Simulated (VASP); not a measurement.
# Density of states of SnO

Romarchite (SnO) (space group P4/nmm, No. 129); a = 3.845 Å and c = 4.862 Å. A rev-vdW-DF2 calculation by VASP (8 × 8 × 6 k-points). The cell was relaxed with rev-vdW-DF2. Zero is the top of the valence band.

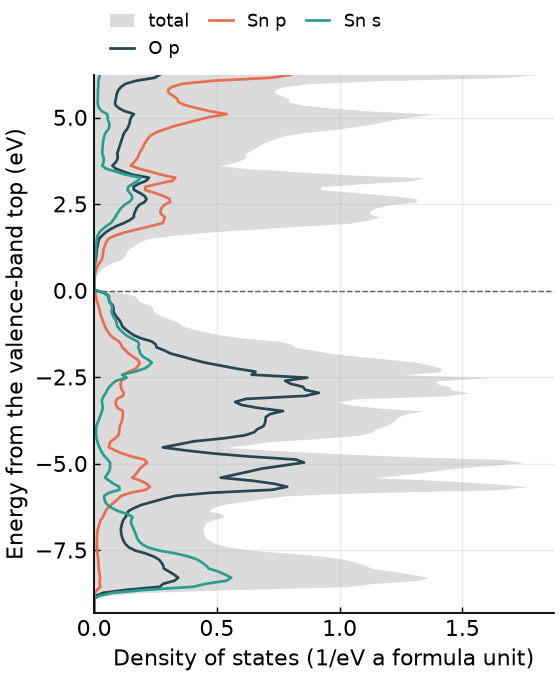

A gap of 0.24 eV parts the filled from the empty states on this mesh. From about −8.8 eV up to zero the filled states follow one another without a break and hold 8 electrons a formula unit; taken together they are mainly O p (about 45 %). The run's other 12 electrons a formula unit lie deeper. Gaps from rev-vdW-DF2 tend to be too small. Just above the gap the states are so sparse that the curve seems empty up to about 0.5 eV. The curves by orbital and the shares of the total count only what lies inside spheres round the atoms; the rest lies between them. Spin–orbit coupling is left out. SnO is reported in other crystal structures too.

Measured cost: 35 s on 4 MPI ranks of Intel Xeon 6975P-C (Granite Rapids), shared host (VASP, SCF and DOS, rev-vdW-DF2, SnO, 4 atoms, k-mesh 8×8×6, cutoff 520 eV).
